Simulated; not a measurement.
Consider LiMnO2 (C2/m).

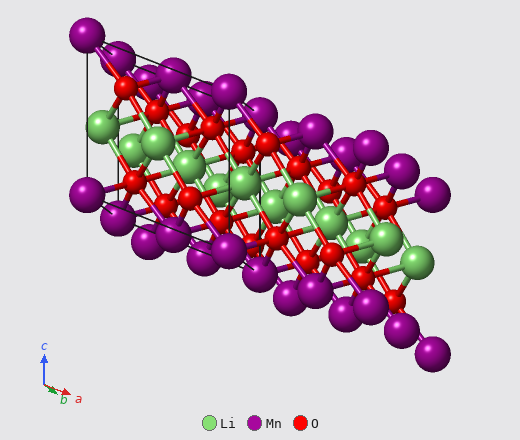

The structure (lithium green, manganese purple, oxygen red). 2×2×1 conventional cells are drawn. Some periodic images of atoms are drawn too.

```xyz
4
Lattice="1.9537 -0.0332 -2.3572 -0.0332 1.9537 -2.3572 2.1091 2.1091 4.4508" Properties=species:S:1:pos:R:3 pbc="T T T"
Li    2.0148    2.0148   -0.1318
Mn    0.0000    0.0000    0.0000
O     1.8880    1.8880   -2.3840
O     2.1415    2.1415    2.1204
```

The cell and positions are those that the Materials Project relaxed with its own functionals (PBE, PBE+U or r2SCAN), kept fixed. The program's search for lower electronic states was switched off, so nothing shows that the state found is the lowest. PAW set soft_2, made with PBE.

A constrained-RPA run (non-magnetic LDA; Mn d, bands v2 to c3, 8×8×4 mesh, medium accuracy) builds 5 functions on bands 3.8 eV wide, with 4.0 electrons in the window. The bare on-site interaction is 18.4 eV and the bare J 0.59 eV.

What U and J survive the screening?

On the Mn d shell, U = 4.36 eV (24 % of the bare value), U′ = 3.40 eV, J = 0.46 eV.

The parent state is non-magnetic and the interaction static (zero frequency); U depends on the window and the orbitals, so it belongs to this model alone.

The run (SCF and constrained RPA, LDA, LiMnO2, 4 atoms, k-mesh 8×8×8, cutoff 420 eV, screening k-mesh 8×8×4) took 10 min on 8 threads of Arm Neoverse V2, shared host.

[Paths, hosts, dates, memory and timing lines, banners, echoed tables and standing remarks are left out of the program output.]

[Logs are printed without paths, hosts, clocks, repeated set-up lines and the standing remarks that a program may print on its own settings, such as how far it seeks lower states.]

[Runs of the session that timed out or met a known fault of the program may be left out.]

[Hosts, paths, dates, database ids (printed as entryN), source tags and the programs' standing remarks are cut or masked in the printed files.]
